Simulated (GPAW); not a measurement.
# Optical spectrum of AgBr, level by level

Settings are changed, step by step, from a base run on AgBr. The cell comes from an older database entry, whose edges can differ from later determinations, mostly by under a per cent.

Main program and level: GPAW 26.7.0; DFT, PBE, plane-wave PAW (GPAW data sets), scalar-relativistic, RPA, optical limit.

The database entry behind the starting cell differs from later determinations by our own check (about 0.6 % short of the room-temperature cell), so it need not match the best structure at ambient conditions.

## 1. The starting structure

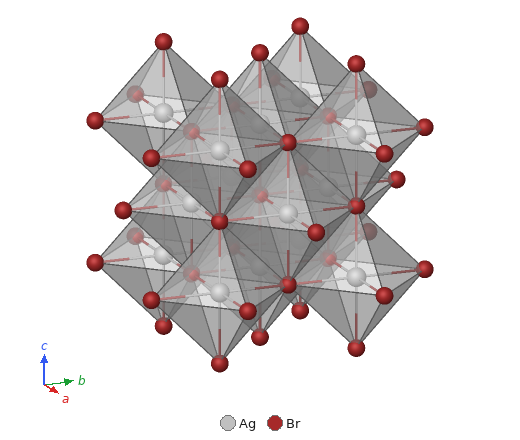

Start, viewed slightly off an axis; silver light grey, bromine red. This picture shows the conventional cell, with its axes. Some periodic images of atoms are drawn too.

## 2. Ground state

The self-consistent density comes first; it also tells whether there is a gap, which decides the occupations and the need for a Drude term.

This step: DFT, PBE, plane-wave PAW (GPAW data sets), scalar-relativistic, ground state (GPAW 26.7.0).

Contents of gs.py:

```python
from ase import Atoms
from ase.dft.bandgap import bandgap
from gpaw import GPAW, PW, FermiDirac

atoms = Atoms(['Ag', 'Br'],
              cell=[[0.00000000, 2.87015000, 2.87015000],
                    [2.87015000, 0.00000000, 2.87015000],
                    [2.87015000, 2.87015000, 0.00000000]],
              scaled_positions=[[0.00000000, 0.00000000, 0.00000000],
                                [0.50000000, 0.50000000, 0.50000000]],
              pbc=[True, True, True])
atoms.calc = GPAW(mode=PW(450), xc='PBE', kpts={'size': (7, 7, 7), 'gamma': True},
                  occupations=FermiDirac(0.05), maxiter=150, txt='gs.txt')
print('energy (eV)', atoms.get_potential_energy())
print('Fermi level (eV)', atoms.calc.get_fermi_level())
print('valence electrons', atoms.calc.get_number_of_electrons())
print('gap (eV)', bandgap(atoms.calc, output=None)[0])
print('direct gap (eV)', bandgap(atoms.calc, direct=True, output=None)[0])
atoms.calc.write('gs.gpw')
```

The run is started by

```bash
OMP_NUM_THREADS=1 python gs.py
```

Numbers of over 12 decimals in the logs are rounded to 6 here.

The log of the run:

```text
__  _  _
 | _ |_)|_||  |
 |__||  | ||/\| - 26.7.0

Versions:
  Python: 3.12.14
  ASE:    3.29.0
  Numpy:  2.5.5
  Scipy:  1.18.1
  Libxc:  7.0.0

Input parameters:
  mode=PW(ecut=450.000000),
  kpts=MonkhorstPack(size=(7, 7, 7), gamma=True),
  maxiter=150,
  occupations=Occupations(name='fermi-dirac', width=0.05, fixmagmom=False),
  xc=XC(name='PBE')

Diagonalizing LCAO Hamiltonian
Converting LCAO to pw mode

[...]
|         14 |        14.096 |     0.000 |
|         15 |        14.096 |     0.000 |

Gap: 0.729 eV
Transition (v -> c):
  (s=0, k=19, n=11, [0.43, 0.43, 0.43]) -> (s=0, k=0, n=12, [0.00, 0.00, 0.00])
Direct/indirect transitions are different
Direct gap: 2.615 eV
Transition at: (s=0, k=0, n=11, [0.00, 0.00, 0.00])

--- standard output ---
energy (eV) -5.071635
Fermi level (eV) 4.553115
valence electrons 24.0
gap (eV) 0.728798
direct gap (eV) 2.614624
[key lines of the parts left out:]
Converged in 8 steps
Free energy:      -5.071645
dipole moment: (-17.528927, -17.528927, -17.528927)  # |e|*Ang
```

Run time: 6.6 s. Hardware: 1 thread of Arm Neoverse V1, shared host; peak memory 0.13 GiB.

Read-outs, printed or worked out from the files:

- energy: -5.072 eV
- Fermi energy: 4.553 eV
- gap on the k-mesh: 0.7288 eV
- direct gap on the mesh: 2.615 eV
- electrons: 24

There is a gap, 0.73 eV on this mesh (points off the mesh can give less), so no carriers' term is needed.

## 3. Bands for the response

The response needs many more empty bands than the density does.

This step: DFT, PBE, plane-wave PAW (GPAW data sets), scalar-relativistic, bands at fixed density (GPAW 26.7.0).

Contents of nscf.py:

```python
from ase.dft.bandgap import bandgap
from gpaw import GPAW, FermiDirac

calc = GPAW('gs.gpw').fixed_density(kpts={'size': (10, 10, 10), 'gamma': True}, nbands=43, convergence={'bands': 37},
                                    occupations=FermiDirac(0.001), txt='nscf.txt')
print('gap (eV)', bandgap(calc, output=None)[0])
print('direct gap (eV)', bandgap(calc, direct=True, output=None)[0])
print('top band over the Fermi level (eV)', min(calc.get_eigenvalues(kpt=k)[36] for k in range(len(calc.get_ibz_k_points()))) - calc.get_fermi_level())
calc.write('full.gpw', mode='all')
```

The run is started by

```bash
OMP_NUM_THREADS=1 python nscf.py
```

The log of the run:

```text
Diagonalizing LCAO Hamiltonian
Converting LCAO to pw mode
convergence criteria:
- Maximum integral of absolute [eigenst]ate change: 4e-08 eV^2 / valence electron
maximum number of iterations: 150

SCF iterations
|iter     |      energy | eigst |  dens |
|iter:   1||             | +3.35 |       |
|iter:   2||             | +1.88 |       |
|iter:   3||             | +0.84 |       |
[...]
|iter:  12||             | -6.40 |       |
|iter:  13||             | -6.93 |       |
|iter:  14||             | -7.48c|       |
SCF steps: 14
  __  _  _
 | _ |_)|_||  |
 |__||  | ||/\| - 26.7.0

Versions:
  Python: 3.12.14
  ASE:    3.29.0
  Numpy:  2.5.5
  Scipy:  1.18.1
  Libxc:  7.0.0

Input parameters:
  mode=PW(ecut=450.000000),
  convergence={'bands': 37},
  gpts=array([20, 20, 20]),
  kpts=MonkhorstPack(size=(10, 10, 10), gamma=True),
  maxiter=150,
  nbands=43,
  occupations=Occupations(name='fermi-dirac', width=0.001, fixmagmom=False),
  parallel={},
  xc=XC(name='PBE')

--- standard output ---
gap (eV) 0.654655
direct gap (eV) 2.614624
top band over the Fermi level (eV) 31.970427
```

Wall time 43 s (1 thread); peak memory 0.18 GiB.

Numbers from this step:

```
gap on the k-mesh : 0.6547 eV
```

## 4. Dielectric function, RPA

Local fields let the induced charge screen the field inside the cell, which as a rule lowers ε, most along directions where the density is uneven.

This step: DFT, PBE, plane-wave PAW (GPAW data sets), scalar-relativistic, RPA, optical limit (GPAW 26.7.0).

Contents of df.py:

```python
from gpaw.response.df import DielectricFunction

df = DielectricFunction('full.gpw', frequencies={'type': 'nonlinear', 'domega0': 0.03, 'omega2': 8},
                        ecut=50,
                        eta=0.2,
                        nbands=37,
                        txt='df.txt')
for direction in ['x']:
    df.get_dielectric_function(xc='RPA', direction=direction, filename=f'df_{direction}.csv')
```

The run is started by

```bash
OMP_NUM_THREADS=1 python df.py
```

The log of the run:

```text
Using integrator: PointIntegrator
NonLinearFrequencyDescriptor(from 0.000 to 92.916 eV, 534 points)
Nonperiodic BCs:  [False False False]
Using integrator: PointIntegrator
NonLinearFrequencyDescriptor(from 0.000 to 92.916 eV, 534 points)
Nonperiodic BCs:  [False False False]

Calculating chi0 body with:
    Ground state adapter containing:
    Number of spins: 1
    Number of kpoints: 1000
    Number of irreducible kpoints: 47
    Number of completely occupied states: 12
    Number of partially occupied states: 12

    Linear response parametrization:
    q_c: [0.0, 0.0, 0.0]
[...]
Calculating chi0 optical extensions with:
    Ground state adapter containing:
    Number of spins: 1
    Number of kpoints: 1000
    Number of irreducible kpoints: 47
    Number of completely occupied states: 12
    Number of partially occupied states: 12

    Linear response parametrization:
    Number of frequency points: 534
    Planewave cutoff: 50.0
    Number of bands: 37
    Number of planewaves: 27
    Broadening (eta): 0.2
Integrating chi0 head and wings.

Symmetries of q_c:
    Direct symmetries (Uq -> q): 48
    Indirect symmetries (TUq -> q): 0
In total 48 allowed symmetries.

47 groups of equivalent kpoints. 95.3% reduction.

Integral kind: spectral function wings
```

The job ended after 7.6 s (1 thread; peak memory 0.24 GiB).

This step gave:

- electronic dielectric constant ε∞, mean over x, y and z (by symmetry where fewer were run): 5.762
- main peak of Im epsilon, first axis: 4.408 eV

Values under the direct gap are tails of Lorentzian lines. The Im ε, E ∥ x by photon energy; read off at these points:

```
photon energy (eV)  Im ε, E ∥ x
               0.0            0
               2.0        0.306
               4.0         7.40
               4.4         9.68
               6.0         3.95
               8.0         3.78
              10.0         2.75
              12.0         1.93
              14.0        0.911
              16.0        0.798
              18.0        0.710
              20.0        0.785
              22.0        0.523
              24.0        0.434
              26.0        0.370
              28.0        0.423
```

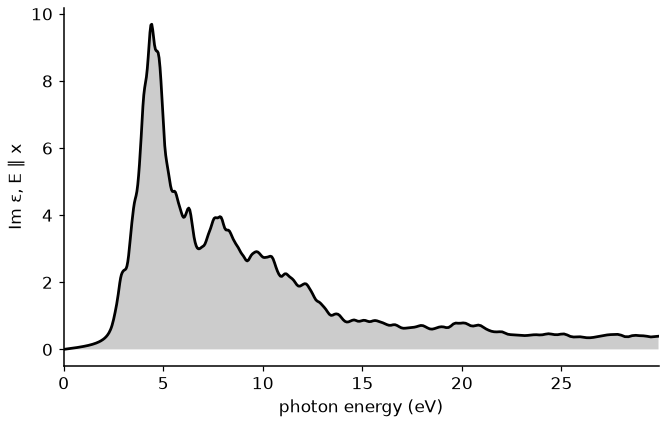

Im ε, E ∥ x, plotted against photon energy.

The Im ε, E ∥ x has its highest peak at 4.42 eV. 

## 5. Local-field cutoff, 20 eV

Local fields come from the short-wavelength part of the response; the cutoff sets how many plane waves describe it.

df.py: that of step 4 with these lines changed.

```diff
@@ -3,3 +3,3 @@
 df = DielectricFunction('full.gpw', frequencies={'type': 'nonlinear', 'domega0': 0.03, 'omega2': 8},
-                        ecut=50,
+                        ecut=20,
                         eta=0.2,
```

The run is started by

```bash
OMP_NUM_THREADS=1 python df.py
```

The log of the run:

```text
Using integrator: PointIntegrator
NonLinearFrequencyDescriptor(from 0.000 to 92.916 eV, 534 points)
Nonperiodic BCs:  [False False False]
Using integrator: PointIntegrator
NonLinearFrequencyDescriptor(from 0.000 to 92.916 eV, 534 points)
Nonperiodic BCs:  [False False False]

Calculating chi0 body with:
    Ground state adapter containing:
    Number of spins: 1
    Number of kpoints: 1000
    Number of irreducible kpoints: 47
    Number of completely occupied states: 12
    Number of partially occupied states: 12

    Linear response parametrization:
    q_c: [0.0, 0.0, 0.0]
[...]
Calculating chi0 optical extensions with:
    Ground state adapter containing:
    Number of spins: 1
    Number of kpoints: 1000
    Number of irreducible kpoints: 47
    Number of completely occupied states: 12
    Number of partially occupied states: 12

    Linear response parametrization:
    Number of frequency points: 534
    Planewave cutoff: 20.0
    Number of bands: 37
    Number of planewaves: 15
    Broadening (eta): 0.2
Integrating chi0 head and wings.

Symmetries of q_c:
    Direct symmetries (Uq -> q): 48
    Indirect symmetries (TUq -> q): 0
In total 48 allowed symmetries.

47 groups of equivalent kpoints. 95.3% reduction.

Integral kind: spectral function wings
```

Wall time 7.7 s (1 thread); peak memory 0.22 GiB.

Read-outs, printed or worked out from the files:

```
main peak of Im epsilon, first axis : 4.407 eV
```

The local-field cutoff is low, so local fields may not be converged.

The runs together. The Im ε by photon energy; read off at these points:

```
photon energy (eV)  base run  local-field cutoff, 20 eV
               0.0         0                          0
               2.0     0.306                      0.306
               4.0      7.40                       7.35
               4.4      9.68                       9.60
               6.0      3.95                       3.95
               8.0      3.78                       3.81
              10.0      2.75                       2.75
              12.0      1.93                       1.93
              14.0     0.911                      0.922
              16.0     0.798                      0.809
              18.0     0.710                      0.727
              20.0     0.785                      0.805
              22.0     0.523                      0.546
              24.0     0.434                      0.459
              26.0     0.370                      0.393
              28.0     0.423                      0.436
```

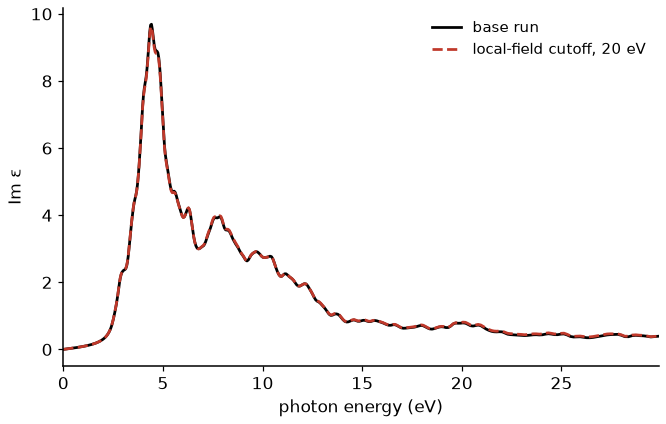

Im ε, plotted against photon energy.

ε∞ stays at 5.76 and the main peak stays at 4.41 eV, at about the same cost with the bands' step included (this step alone took 7.7 s, against 7.6 s).

## 6. Bootstrap kernel with scissors of 2 eV

The bootstrap kernel takes its long-range strength from the dielectric function itself, with no typed parameter.

This step: DFT, PBE, plane-wave PAW (GPAW data sets), scalar-relativistic, linear-response TDDFT with the bootstrap kernel, optical limit (GPAW 26.7.0).

Contents of df.py:

```python
from gpaw.response.df import DielectricFunction

df = DielectricFunction('full.gpw', frequencies={'type': 'nonlinear', 'domega0': 0.03, 'omega2': 8},
                        ecut=50,
                        eta=0.2,
                        nbands=37,
                        eshift=2,
                        txt='df.txt')
for direction in ['x']:
    df.get_dielectric_function(xc='Bootstrap', direction=direction, filename=f'df_{direction}.csv')
```

The run is started by

```bash
OMP_NUM_THREADS=1 python df.py
```

The log of the run:

```text
Using integrator: PointIntegrator
NonLinearFrequencyDescriptor(from 0.000 to 92.916 eV, 534 points)
Nonperiodic BCs:  [False False False]
Using integrator: PointIntegrator
NonLinearFrequencyDescriptor(from 0.000 to 92.916 eV, 534 points)
Nonperiodic BCs:  [False False False]

Calculating chi0 body with:
    Ground state adapter containing:
    Number of spins: 1
    Number of kpoints: 1000
    Number of irreducible kpoints: 47
    Number of completely occupied states: 12
    Number of partially occupied states: 12

    Linear response parametrization:
    q_c: [0.0, 0.0, 0.0]
[...]
Calculating chi0 optical extensions with:
    Ground state adapter containing:
    Number of spins: 1
    Number of kpoints: 1000
    Number of irreducible kpoints: 47
    Number of completely occupied states: 12
    Number of partially occupied states: 12

    Linear response parametrization:
    Number of frequency points: 534
    Planewave cutoff: 50.0
    Number of bands: 37
    Number of planewaves: 27
    Broadening (eta): 0.2
Integrating chi0 head and wings.

Symmetries of q_c:
    Direct symmetries (Uq -> q): 48
    Indirect symmetries (TUq -> q): 0
In total 48 allowed symmetries.

47 groups of equivalent kpoints. 95.3% reduction.

Integral kind: spectral function wings
```

The job ended after 7.6 s (1 thread; peak memory 0.24 GiB).

This step gave:

* electronic dielectric constant ε∞, mean over x, y and z (by symmetry where fewer were run): 5.290
* main peak of Im epsilon, first axis: 5.963 eV

The Im ε has structure finer than the step of the table below, so its rows give means over 2.5 eV, whole bins alone (the curve runs from 0 to 29.9 eV). Peaks (eV: height): base run 4.42: 9.69; bootstrap kernel with scissors of 2 eV 5.97: 13.4.

The runs together. Im ε against photon energy; means over each step:

```
photon energy (eV)  base run  bootstrap kernel with scissors of 2 eV
               2.5      1.54                                   0.167
               5.0      6.42                                    5.91
               7.5      3.51                                    5.46
              10.0      2.66                                    3.22
              12.5      1.60                                    2.28
              15.0     0.853                                    1.22
              17.5     0.669                                   0.763
              20.0     0.711                                   0.636
              22.5     0.469                                   0.667
              25.0     0.420                                   0.436
              27.5     0.402                                   0.396
```

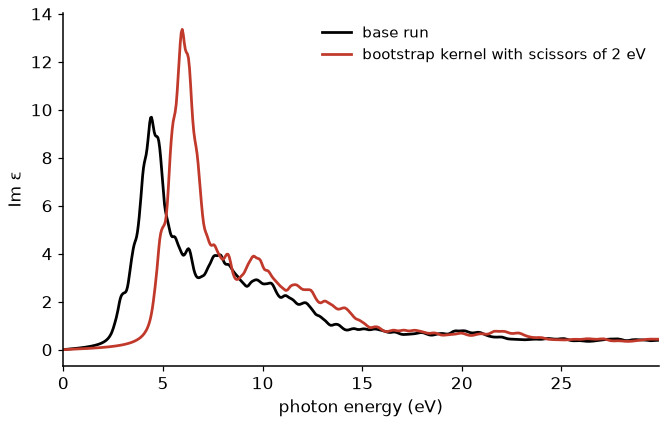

Im ε against photon energy.

ε∞ goes from 5.76 to 5.29 and the main peak goes from 4.41 to 5.96 eV, at about the same cost with the bands' step included (this step alone took 7.6 s, against 7.6 s). Kernel and scissors change together here, so their effects are mixed.

## 7. ALDA kernel

The adiabatic LDA kernel adds short-range exchange and correlation to the response; in crystals it binds no excitons.

This step: DFT, PBE, plane-wave PAW (GPAW data sets), scalar-relativistic, linear-response TDDFT with the ALDA kernel, optical limit (GPAW 26.7.0).

Contents of df.py:

```python
from gpaw.response.df import DielectricFunction

df = DielectricFunction('full.gpw', frequencies={'type': 'nonlinear', 'domega0': 0.03, 'omega2': 8},
                        ecut=50,
                        eta=0.2,
                        nbands=37,
                        txt='df.txt')
for direction in ['x']:
    df.get_dielectric_function(xc='ALDA', direction=direction, filename=f'df_{direction}.csv')
```

The run is started by

```bash
OMP_NUM_THREADS=1 python df.py
```

The log of the run:

```text
Using integrator: PointIntegrator
NonLinearFrequencyDescriptor(from 0.000 to 92.916 eV, 534 points)
Nonperiodic BCs:  [False False False]
Using integrator: PointIntegrator
NonLinearFrequencyDescriptor(from 0.000 to 92.916 eV, 534 points)
Nonperiodic BCs:  [False False False]

Calculating chi0 body with:
    Ground state adapter containing:
    Number of spins: 1
    Number of kpoints: 1000
    Number of irreducible kpoints: 47
    Number of completely occupied states: 12
    Number of partially occupied states: 12

    Linear response parametrization:
    q_c: [0.0, 0.0, 0.0]
[...]
Calculating chi0 optical extensions with:
    Ground state adapter containing:
    Number of spins: 1
    Number of kpoints: 1000
    Number of irreducible kpoints: 47
    Number of completely occupied states: 12
    Number of partially occupied states: 12

    Linear response parametrization:
    Number of frequency points: 534
    Planewave cutoff: 50.0
    Number of bands: 37
    Number of planewaves: 27
    Broadening (eta): 0.2
Integrating chi0 head and wings.

Symmetries of q_c:
    Direct symmetries (Uq -> q): 48
    Indirect symmetries (TUq -> q): 0
In total 48 allowed symmetries.

47 groups of equivalent kpoints. 95.3% reduction.

Integral kind: spectral function wings
```

It took 11 s on 1 thread; peak memory 0.51 GiB.

Numbers from this step:

```
electronic dielectric constant ε∞, mean over x, y and z (by symmetry where fewer were run) : 5.868
main peak of Im epsilon, first axis                                                        : 4.406 eV
```

The Im ε has structure finer than the step of the table below, so its rows give means over 2.5 eV, whole bins alone (the curve runs from 0 to 29.9 eV). Peaks (eV: height): base run 4.42: 9.69; ALDA kernel 4.42: 9.78.

The runs together. The Im ε by photon energy; means over each step:

```
photon energy (eV)  base run  ALDA kernel
               2.5      1.54         1.58
               5.0      6.42         6.49
               7.5      3.51         3.63
              10.0      2.66         2.88
              12.5      1.60         1.60
              15.0     0.853        0.878
              17.5     0.669        0.717
              20.0     0.711        0.736
              22.5     0.469        0.480
              25.0     0.420        0.426
              27.5     0.402        0.393
```

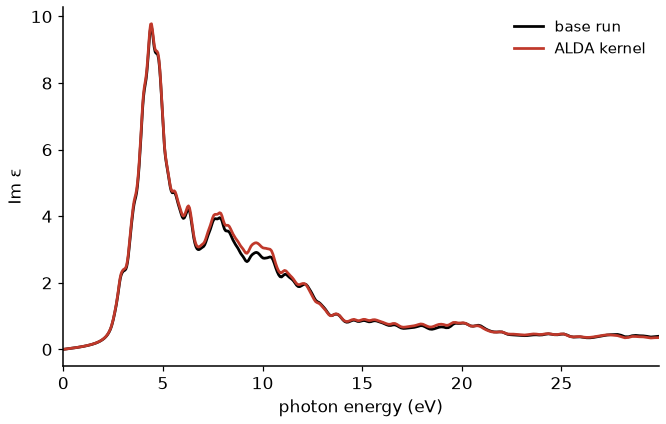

Im ε, plotted against photon energy.

ε∞ goes from 5.76 to 5.87 and the main peak stays at 4.41 eV, at about the same cost with the bands' step included (this step alone took 11 s, against 7.6 s).

(Continued in part 2 of 2.)

[Machine, clock and banner lines and Python warnings are left out of the logs.]

[Logs are printed without paths, hosts, clocks, repeated set-up lines and the standing remarks that a program may print on its own settings, such as how far it seeks lower states.]

[Hosts, paths, dates, database ids (printed as entryN), source tags and the programs' standing remarks are cut or masked in the printed files.]
